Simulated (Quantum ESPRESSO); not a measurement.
# Electron bands of AgBr

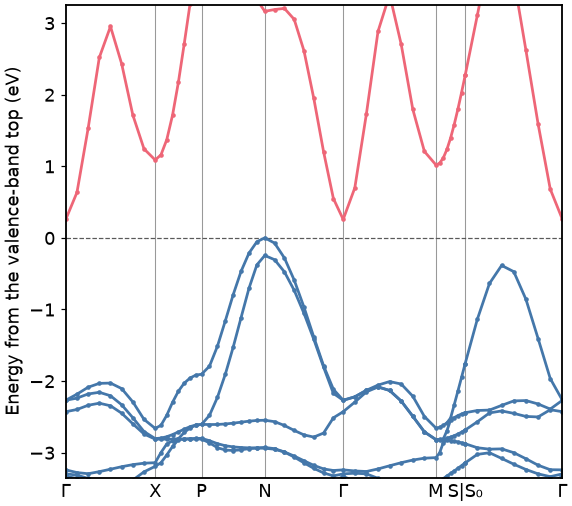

AgBr in the tetragonal space group I4/mmm; a = 4.016 Å and c = 5.470 Å. These bands were taken from an LDA calculation by Quantum ESPRESSO (a plane-wave cutoff of 544 eV and 8 × 8 × 8 k-points). Dots are the computed points. Zero is the top of the valence band.

Along this path the valence-band top lies at N and the conduction-band bottom at Γ. The gap between them is 0.26 eV and indirect; the smallest vertical gap is 2.53 eV, at Γ. Gaps from LDA tend to fall short of measured ones, often by a third or more. The run leaves out spin–orbit coupling, which splits some of these bands by up to a few tenths of an eV. AgBr normally takes another structure (Fm3̄m).

Wall times in the study that this comes from, which may hold more runs than are used here (Quantum ESPRESSO's pw.x, LDA, AgBr, 2 atoms, cutoff 40 Ry), all on 4 MPI ranks of Intel Xeon Platinum 8559C (Emerald Rapids), shared host:

| run | k-mesh | wall time |
| --- | --- | --- |
| SCF | 8×8×8 | 5.4 s |
| bands at fixed density | – | 3.8 s |

Each time is that of one step. Some steps read the files of earlier runs, which need not all be listed here.

[This study's Quantum ESPRESSO runs used version 7.5.]
